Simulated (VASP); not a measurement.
# Band structure of YSb, by element

YSb, cubic, space group Fm3̄m (No. 225); a = 6.165 Å. Computed with LDA in VASP (a plane-wave cutoff of 350 eV and 8 × 8 × 8 k-points). The size of the dots shows how much of each state lies on each element, as shares of the weight projected on atoms.

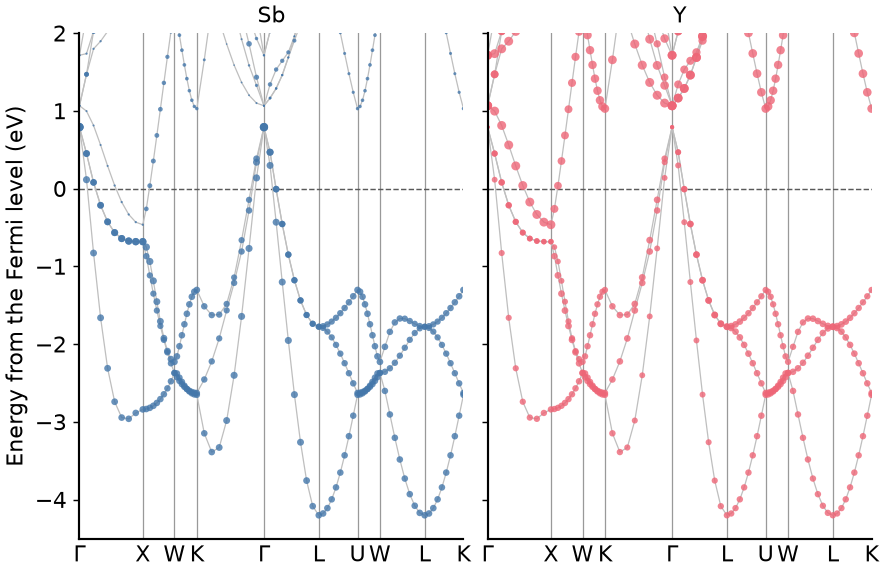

Within 0.3 eV of the Fermi level the states on these lines have 59 % of their weight on Y and 41 % on Sb. No spin–orbit coupling is included, which for Sb changes the bands noticeably.

Run time: 17 s on 4 MPI ranks of Intel Xeon Platinum 8259CL at 2.50GHz (Skylake/Cascade Lake), shared host (VASP, SCF and bands, LDA, YSb, 2 atoms, k-mesh 8×8×8, cutoff 350 eV).
